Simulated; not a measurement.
# Thermal conductivity of AlAs

AlAs (space group F4̄3m, No. 216), with a = 5.629 Å. LDA force constants from the program, at the computed lattice constants; third-order terms from a 3 × 3 × 3 supercell, between atoms up to 4.1 Å apart, 19 × 19 × 19 phonon wavevectors.

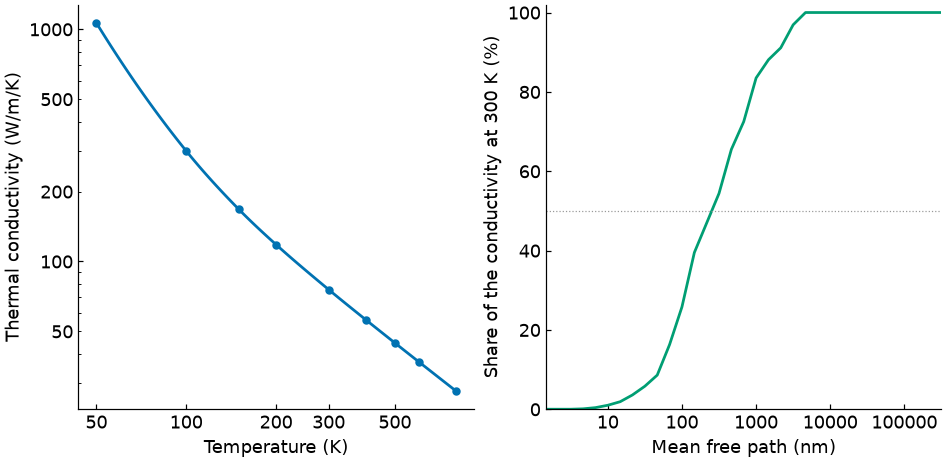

At 300 K the lattice conducts 76 W/m/K. From 300 K up the conductivity falls as T to the power −1.02, close to the 1/T that scattering between three phonons gives. In the relaxation-time approximation half of the heat at 300 K is carried by phonons with mean free paths under 250 nm. A film or grain of 200 nm would therefore conduct clearly worse than the bulk. Steps at the longest paths come from the finite mesh of wavevectors. Three-phonon scattering is included, solved beyond the relaxation-time approximation. Four-phonon processes, which would lower the values, aren't included, nor are surfaces and defects, which limit real samples at low temperature.

Run time: 32 min on 8 threads of Arm Neoverse V2, shared host (finite-displacement phonons and thermal conductivity, LDA, AlAs, 2 atoms in the unit cell, k-mesh 6×6×6, cutoff 420 eV, q-mesh 6×6×6, third-order supercell 3×3×3, dense mesh 19×19×19).
